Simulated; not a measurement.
# Magnetic state of HfCo from several starts

Does HfCo prefer parallel or opposed moments?

Main program and level: unnamed code; LDA; plane-wave spin-polarised DFT, collinear, default PAW files, self-consistent single point.

## (1) Set-up

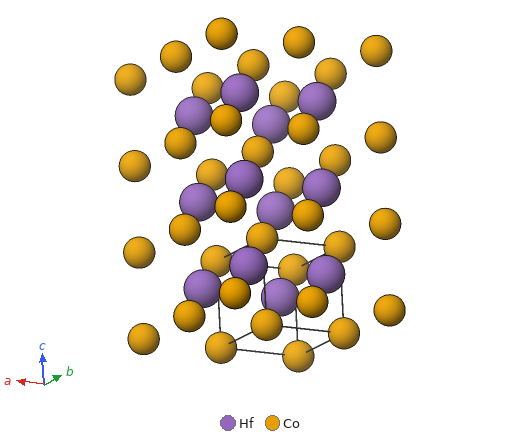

The starting structure, seen from a free direction (hafnium purple, cobalt orange). 2×2×3 cells are drawn. Some periodic images of atoms are drawn too.

## (2) Run 1 (ferro +)

The first start has every moment pointing the same way.

Input file input.yaml:

```yaml
crystal:
  lattice:
    - [3.164, 0.0, 0.0]
    - [0.0, 3.164, 0.0]
    - [0.0, 0.0, 3.164]
  atoms:
    - { symbol: Hf, position: [0.5, 0.5, 0.5] }
    - { symbol: Co, position: [0.0, 0.0, 0.0], spin: 2.0 }
magnetization:
  spin_polarized: true
kpoints:
  mp_grid: { grid: [10, 10, 10] }
hamiltonian:
  xc: lda
scf:
  occupations: { method: fermi_dirac, width: 0.1 }
checkpoint:
  write: ground.run
  compress: false
  write_wavefunctions: false
  write_every: 100000
```

Launch:

```
$ dft run input.yaml --threads 2 --pin off --max-ram 5120MiB --backend cpu --events-out ev --progress --plain --runs-dir out
```

Numbers of over 12 decimals in the logs are rounded to 6 here.

Log:

```text
Engine: dft, aarch64-unknown-linux-gnu
Pseudopotentials: kind: paw
Pseudopotential: Hf, paw, valence charge 26, recommended cutoff 420 eV (normal), Hf.paw
Pseudopotential: Co, paw, valence charge 17, recommended cutoff 420 eV (normal), Co.paw
Functional definition: SPW92
  exchange = slater_x
  correlation = pw_c
Crystal: 2 atoms, lattice volume = 31.674 Å³
Basis set: ecut = 420 eV, 619 PW (Γ)
Bands: 27, of which v1, the nominal top of the filled ones, is band 22 counted from 1 (21 counted from 0)
Symmetry: 48 space group operations
Space group: Pm-3m (ITA 221), of the structure as read, at distance tolerance 3.2e-5 Å
Magnetic group: BNS 221.92 (UNI 1594), of the structure as read, at distance tolerance 3.2e-5 Å
k-points: 56 of 1000
Non-local potential: Hf, projectors of the file, l = 0: 3, l = 1: 2, l = 2: 2, l = 3: 3
Non-local potential: Co, projectors of the file, l = 0: 3, l = 1: 2, l = 2: 3, l = 3: 1
PAW form: soft (Blöchl's): semilocal exchange-correlation on the pseudo side does not see the compensation charge
PAW frozen core: Hf, regenerated for the run's functional, and the local potential with it (the file was generated under x = pbe(κ = 0.804, μ = 0.219515), c = pbe(β = 0.066725))
PAW frozen core: Co, regenerated for the run's functional, and the local potential with it (the file was generated under x = pbe(κ = 0.804, μ = 0.219515), c = pbe(β = 0.066725))
PAW one-centre angular grid: Hf, 590 points (default); XC on 64 Gauss nodes
PAW one-centre angular grid: Co, 590 points (default); XC on 64 Gauss nodes
Initial density: superposition of atomic densities (chi_scale 0.1, normalization cell)
Starting moments: Σ|m| = 2 μB on 1 of 2 sites
Initial wavefunctions: pseudopotential atomic-orbital guess
Functional: x = slater, c = lda
iter 1 solved again at ethr=2.41e-3 eV; its pass at ethr=3.10e-3 eV (dr2=1.04e0 eV) is discarded
SCF iter   1: F=—  HF=-20539.904067 eV  |F-HF|=—  |Δ(HF+E_count)|=         —  Δρ=9.76e-2 (↑9.76e-2 ↓5.42e-2)  dr2=1.04e0  dr2_m=1.43e0  M=0.909 μB ∫|m|=1.182 μB  β_m=0.30  ethr=2.41e-3  ⟨swp⟩=1.0  Hψ=14232  notcnv=0
Mixer restart at iter 1: flushing history
preconditioner: auto → Kerker (q_TF=auto, 2.871 Å⁻¹)  [metal: Δε(μ)=0.045 eV  Ē_g=14.200 eV  σ=0.100 eV  W_gap=0.11  n_scr=18 (ndim 8)  ℏωp=37.9 eV  f_vac=0.000  D(μ)=1.30/eV (n_scr^D=6)]
spin=Collinear: Kerker preconditioning applied to the charge; magnetization (m = ρ↑ − ρ↓) channel mixes plain (no charge-response kernel on spin).
SCF iter   2: F=—  HF=-20539.591905 eV  |F-HF|=—  |Δ(HF+E_count)|=   3.12e-1  Δρ=6.94e-2 (↑5.45e-2 ↓6.94e-2)  dr2=7.19e-1  dr2_m=1.02e0  M=0.793 μB ∫|m|=1.046 μB  β_m=0.63  ethr=2.41e-3  ⟨swp⟩=2.1  Hψ=4090  notcnv=0
SCF iter   3: F=—  HF=-20540.235665 eV  |F-HF|=—  |Δ(HF+E_count)|=   6.44e-1  Δρ=5.70e-2 (↑3.20e-2 ↓5.70e-2)  dr2=7.20e-1  dr2_m=5.29e-1  M=0.590 μB ∫|m|=0.793 μB  β_m=0.56  ethr=1.67e-3  ⟨swp⟩=2.1  Hψ=4715  notcnv=0
SCF iter   4: F=—  HF=-20540.391515 eV  |F-HF|=—  |Δ(HF+E_count)|=   1.56e-1  Δρ=2.44e-2 (↑1.48e-2 ↓2.44e-2)  dr2=1.24e-1  dr2_m=1.03e-1  M=0.315 μB ∫|m|=0.422 μB  β_m=0.76  ethr=1.67e-3  ⟨swp⟩=2.8  Hψ=4699  notcnv=0
SCF iter   5: F=—  HF=-20540.287386 eV  |F-HF|=—  |Δ(HF+E_count)|=   1.04e-1  Δρ=2.59e-2 (↑2.59e-2 ↓2.31e-2)  dr2=5.41e-1  dr2_m=8.36e-4  M=0.123 μB ∫|m|=0.167 μB  β_m=0.88  ethr=2.88e-4  ⟨swp⟩=2.5  Hψ=6595  notcnv=0
SCF iter   6: F=—  HF=-20540.379427 eV  |F-HF|=—  |Δ(HF+E_count)|=   9.20e-2  Δρ=1.58e-2 (↑1.58e-2 ↓1.31e-2)  dr2=1.93e-1  dr2_m=6.18e-4  M=0.129 μB ∫|m|=0.168 μB  β_m=0.87  ethr=2.88e-4  ⟨swp⟩=2.0  Hψ=4501  notcnv=0
SCF iter   7: F=—  HF=-20540.379411 eV  |F-HF|=—  |Δ(HF+E_count)|=   1.55e-5  Δρ=6.05e-3 (↑6.05e-3 ↓5.00e-3)  dr2=3.05e-2  dr2_m=8.90e-5  M=0.126 μB ∫|m|=0.157 μB  β_m=0.76  ethr=2.88e-4  ⟨swp⟩=2.3  Hψ=4750  notcnv=0
SCF iter   8: F=—  HF=-20540.378717 eV  |F-HF|=—  |Δ(HF+E_count)|=   6.94e-4  Δρ=1.64e-3 (↑1.64e-3 ↓6.10e-4)  dr2=1.39e-3  dr2_m=9.00e-5  M=0.120 μB ∫|m|=0.150 μB  β_m=0.76  ethr=7.09e-5  ⟨swp⟩=1.9  Hψ=4095  notcnv=0
[...]
SCF 1 converged in 17 iterations: F = -20540.378693 eV  dr2 = 1.20e-9
  greatest PAW one-centre occupation: 1.001 electrons in one spin orbital (limit 2), on the Co atom at site 1 (counted from 0), in its partial waves of l = 1
Starting moments: Σ|m| = 5 μB on 2 of 2 sites
[...]
preconditioner: auto → Kerker (q_TF=auto, 2.871 Å⁻¹)  [metal: Δε(μ)=0.027 eV  Ē_g=14.330 eV  σ=0.100 eV  W_gap=0.07  n_scr=18 (ndim 8)  ℏωp=37.9 eV  f_vac=0.000  D(μ)=1.27/eV (n_scr^D=6)]
spin=Collinear: Kerker preconditioning applied to the charge; magnetization (m = ρ↑ − ρ↓) channel mixes plain (no charge-response kernel on spin).
[...]
spin-set hold released at iteration 10 (site moments contracting): the magnetisation degrees of freedom join the quasi-Newton model from the next iteration; the mixer history was flushed
[...]
SCF iter  29: F=—  HF=-20540.378643 eV  |F-HF|=—  |Δ(HF+E_count)|=   7.06e-6  Δρ=9.53e-5 (↑9.45e-5 ↓9.53e-5)  dr2=1.98e-6  dr2_m=2.19e-6  M=0.104 μB ∫|m|=0.128 μB  β_m=0.39  ethr=2.65e-8  ⟨swp⟩=2.9  Hψ=5152  notcnv=0
SCF iter  30: F=—  HF=-20540.378656 eV  |F-HF|=—  |Δ(HF+E_count)|=   1.21e-5  Δρ=1.31e-4 (↑5.52e-5 ↓1.31e-4)  dr2=1.83e-6  dr2_m=1.88e-6  M=0.091 μB ∫|m|=0.110 μB  β_m=0.22  ethr=4.59e-9  ⟨swp⟩=2.7  Hψ=5717  notcnv=0
SCF iter  31: F=—  HF=-20540.378667 eV  |F-HF|=—  |Δ(HF+E_count)|=   1.14e-5  Δρ=8.17e-5 (↑6.59e-5 ↓8.17e-5)  dr2=2.95e-7  dr2_m=1.46e-6  M=0.076 μB ∫|m|=0.093 μB  β_m=0.83  ethr=4.25e-9  ⟨swp⟩=2.5  Hψ=5699  notcnv=0
SCF iter  32: F=—  HF=-20540.378686 eV  |F-HF|=—  |Δ(HF+E_count)|=   1.86e-5  Δρ=9.24e-5 (↑9.24e-5 ↓2.70e-5)  dr2=3.26e-6  dr2_m=4.82e-7  M=0.042 μB ∫|m|=0.051 μB  β_m=0.84  ethr=6.85e-10  ⟨swp⟩=3.4  Hψ=8187  notcnv=0
SCF iter  33: F=—  HF=-20540.378693 eV  |F-HF|=—  |Δ(HF+E_count)|=   7.27e-6  Δρ=7.99e-5 (↑7.99e-5 ↓7.49e-5)  dr2=6.31e-6  dr2_m=1.86e-8  M=0.005 μB ∫|m|=0.005 μB  β_m=0.94  ethr=6.85e-10  ⟨swp⟩=3.7  Hψ=8236  notcnv=0
SCF iter  34: F=—  HF=-20540.378693 eV  |F-HF|=—  |Δ(HF+E_count)|=   3.00e-7  Δρ=3.41e-5 (↑3.41e-5 ↓2.96e-5)  dr2=1.08e-6  dr2_m=7.68e-9  M=0.004 μB ∫|m|=0.005 μB  β_m=0.97  ethr=6.85e-10  ⟨swp⟩=2.0  Hψ=3574  notcnv=0
SCF iter  35: F=—  HF=-20540.378693 eV  |F-HF|=—  |Δ(HF+E_count)|=   2.62e-8  Δρ=1.82e-5 (↑1.59e-5 ↓1.82e-5)  dr2=2.58e-7  dr2_m=9.25e-10  M=0.002 μB ∫|m|=0.002 μB  β_m=0.78  ethr=6.85e-10  ⟨swp⟩=2.0  Hψ=4728  notcnv=0
iter 36 did not close the SCF: its close was put off for a magnetic moment that had not settled (scf_convergence_deferred on its scf_iter line)
SCF iter  36: F=-20540.378693 eV  HF=-20540.378693 eV  |F-HF|=7.92e-9  |Δ(HF+E_count)|=   8.36e-9  Δρ=3.91e-6 (↑2.77e-6 ↓3.91e-6)  dr2=8.16e-9  dr2_m=1.96e-10  M=0.001 μB ∫|m|=0.001 μB  β_m=0.89  ethr=2.33e-10  ⟨swp⟩=1.9  Hψ=7485  notcnv=0
SCF iter  37: F=-20540.378693 eV  HF=-20540.378693 eV  |F-HF|=9.09e-11  |Δ(HF+E_count)|=   2.23e-9  Δρ=4.51e-7 (↑3.09e-7 ↓4.51e-7)  dr2=8.76e-11  dr2_m=2.37e-12  M=0.000 μB ∫|m|=0.000 μB  ethr=1.90e-11  ⟨swp⟩=1.4  Hψ=9474  notcnv=0
SCF 2 converged in 37 iterations: F = -20540.378693 eV  dr2 = 8.76e-11
WARN: the starting moments were not kept: the SCF closed with an absolute magnetisation of 1.1e-5 μB, where they sum to 2 μB in size (1 site). That is at most 0.1 of that sum. Measured as dr2_m measures the in/out step, that magnetisation stands 2.5e-10 eV from none, at or under the dr2_threshold of 1.0e-7 eV: it is no larger than a step whose dr2_m would equal this threshold. The system may hold no moment; this SCF  [...]
SCF converged after 17 iterations
Magnetization: -0.0000 μB (21.5000 up, 21.5000 down)
Absolute magnetization: 0.0000 μB (∫|ρ↑−ρ↓|, with the PAW one-centre terms)
Spin contamination: 0.0000 ħ² per cell (⟨S²⟩ above its minimum at these occupations)
Per-site moments (μB) at R_I (Å): [(5.733754840672238e-7, 1.130293), (-1.0108644212943567e-5, 1.130293)]
Free energy (F): -20540.378693 eV
Harris-Foulkes:  -20540.378693 eV  (|F-HF|=1.10e-9)
Internal energy: -20540.300106 eV  (E = F + TS)
E sigma→0 (E₀):  -20540.339399 eV
Entropy (-TS):   -0.078587 eV (-39.293 meV/atom)
Fermi energy:    20.173083 eV
--- Per-component energies (eV) ---
  E_band       = -169.759250
  E_kinetic    = 881.498577
  E_local      = -7697.955314  (includes V_loc(G=0)·N_el)
  E_nonlocal   = -772.367279
  E_hartree    = 3485.189471
  E_xc         = -455.609668
  E_vxc        = -471.699733  (∫ρ·V_xc dr)
  E_paw        = -8140.349252  (= ΣΔE_a)
  E_vpaw       = 920.387255  (= ΣTr[D̂ρ^β])
  E_aug_tail   = 0.000025  (compensation charges beyond the density's cutoff)
  E_ewald      = -7843.582158
  E_core_change = 2.875493  (= ΣΔE_core)
  E_smearing   = -0.078587  (= −TS)
  E_closure    = 0.000000  (closes the sum)
  Σ components = -20540.378693   (vs F -20540.378693, Δ=0.00e0)
```

Elapsed: 15 s, on 2 threads of Arm Neoverse V1, shared host; peak memory 0.37 GiB; 29 s of CPU time.

The site moment vanishes on all atoms.

The run ends non-magnetic by the rule used here (no moment over 0.15 μB; the largest is 0.000).

## (3) Run 2 (antiferro q=(0,0,1/2) +−)

Wavevectors q are in fractions of the reciprocal vectors of the first cell as typed.

Opposed moments come next; the k mesh has the same density, so that energies compare.

The cell is doubled to 4 atoms to hold this order.

input.yaml, the sections that differ from step 2:

```yaml
crystal:
  lattice:
    - [3.164, 0.0, 0.0]
    - [0.0, 3.164, 0.0]
    - [0.0, 0.0, 6.328]
  atoms:
    - { symbol: Hf, position: [0.5, 0.5, 0.25] }
    - { symbol: Hf, position: [0.5, 0.5, 0.75] }
    - { symbol: Co, position: [0.0, 0.0, 0.0], spin: 2.0 }
    - { symbol: Co, position: [0.0, 0.0, 0.5], spin: -2.0 }
kpoints:
  mp_grid: { grid: [10, 10, 5] }
# magnetization, hamiltonian, scf, checkpoint: as in step 2
```

Log:

```text
[...]
Crystal: 4 atoms, lattice volume = 63.349 Å³
Basis set: ecut = 420 eV, 1229 PW (Γ)
Bands: 54, of which v1, the nominal top of the filled ones, is band 43 counted from 1 (42 counted from 0)
Symmetry: 16 space group operations
[...]
k-points: 63 of 500
[...]
Starting moments: Σ|m| = 4 μB on 2 of 4 sites
Starting magnetic order: antiferromagnet; a translation exchanges its spin sublattices: spin-degenerate at every k-point
[...]
the translation (0, 0, 0.5) carries every atom to within crystal.symmetry.tolerance of an atom of its element with the starting moment reversed, but both spin channels are solved: the dense FFT box has an odd point count along it
[...]
SCF iter  17: F=-41080.757385 eV  HF=-41080.757385 eV  |F-HF|=4.14e-8  |Δ(HF+E_count)|=   1.50e-9  Δρ=4.34e-6 (↑4.34e-6 ↓4.33e-6)  dr2=4.49e-8  dr2_m=2.49e-13  M=-0.000 μB ∫|m|=0.000 μB  ethr=1.46e-11  ⟨swp⟩=2.2  Hψ=19453  notcnv=0
SCF 1 converged in 17 iterations: F = -41080.757385 eV  dr2 = 4.49e-8
[...]
Starting moments: Σ|m| = 10 μB on 4 of 4 sites
SCF iter   1: F=—  HF=-41080.184148 eV  |F-HF|=—  |Δ(HF+E_count)|=         —  Δρ=2.00e-1 (↑2.00e-1 ↓1.85e-1)  dr2=1.45e1  dr2_m=1.88e1  M=0.222 μB ∫|m|=2.355 μB  β_m=0.30  ethr=3.10e-3  ⟨swp⟩=5.3  Hψ=20367  notcnv=0  defer=26
[...]
SCF iter  34: F=-41080.757385 eV  HF=-41080.757385 eV  |F-HF|=6.58e-9  |Δ(HF+E_count)|=  3.71e-10  Δρ=1.88e-6 (↑1.88e-6 ↓1.66e-6)  dr2=7.02e-9  dr2_m=2.97e-11  M=0.000 μB ∫|m|=0.000 μB  ethr=9.18e-12  ⟨swp⟩=1.5  Hψ=17006  notcnv=0
SCF 2 converged in 34 iterations: F = -41080.757385 eV  dr2 = 7.02e-9
[...]
SCF converged after 17 iterations
Magnetization: -0.0000 μB (43.0000 up, 43.0000 down)
Absolute magnetization: 0.0000 μB (∫|ρ↑−ρ↓|, with the PAW one-centre terms)
[...]
Per-site moments (μB) at R_I (Å): [(1.2565749420710407e-7, 1.130293), (1.2565749421523342e-7, 1.130293), (-1.5142678686759587e-6, 1.130293), (-3.6316854650454183e-6, 1.130293)]
Free energy (F): -41080.757385 eV
[...]
Internal energy: -41080.600212 eV  (E = F + TS)
E sigma→0 (E₀):  -41080.678799 eV
Entropy (-TS):   -0.157173 eV (-39.293 meV/atom)
Fermi energy:    20.173071 eV
[...]
--- Band table (eV; the first three rows and the last of 126) ---
  k-point 0 ↑: bands = [... 39 lower, 18.8722, 18.8722, 19.2220, 19.4997, 20.0831, 21.2816, 21.2816, 21.6282, ... 7 higher]
  k-point 1 ↑: bands = [... 39 lower, 18.8635, 18.9034, 19.1862, 19.8104, 20.3539, 21.1710, 21.3206, 21.8578, ... 7 higher]
  k-point 2 ↑: bands = [... 39 lower, 18.8461, 18.9872, 19.0950, 20.3616, 20.8503, 20.9658, 21.3212, 22.5088, ... 7 higher]
  k-point 62 ↓: bands = [... 39 lower, 18.9586, 19.5764, 19.5849, 19.7244, 19.7244, 19.8620, 19.9141, 22.5917, ... 7 higher]
```

Wall time 2 min (2 threads); peak memory 0.72 GiB.

The site moment vanishes on all atoms.

The run ends non-magnetic by the rule used here (no moment over 0.15 μB; the largest is 0.000).

## (4) Results

```yaml
lowest_state_found: non-magnetic
starts_that_kept_a_moment: 0 of 2
```

What this shows: None of the 2 starts keeps a moment, so these runs find no magnetism at this level; orders in larger cells may still exist. The runs' energies spread over under 0.001 meV an atom.

To bear in mind: Only free energies at a smearing of 0.1 eV are compared; with states at the Fermi level the differences shift at zero width. Only 1 distinct end states were reached, which is no proof of the ground state: further patterns and wavevectors are not in the ranking. The cell is a database entry; whether it is the phase that this substance takes at low temperature was not checked, so the results belong to this structure alone.

[Logs and program files are shortened in this print: banners, set-up blocks, solver, clock and traceback lines can be left out without a mark of their own.]

[Logs are printed without paths, hosts, clocks, repeated set-up lines and the standing remarks that a program may print on its own settings, such as how far it seeks lower states.]

[Hosts, paths, dates, database ids (printed as entryN), source tags and the programs' standing remarks are cut or masked in the printed files.]

[Where a cell is said to come from a database of computed structures, the database is the Materials Project.]
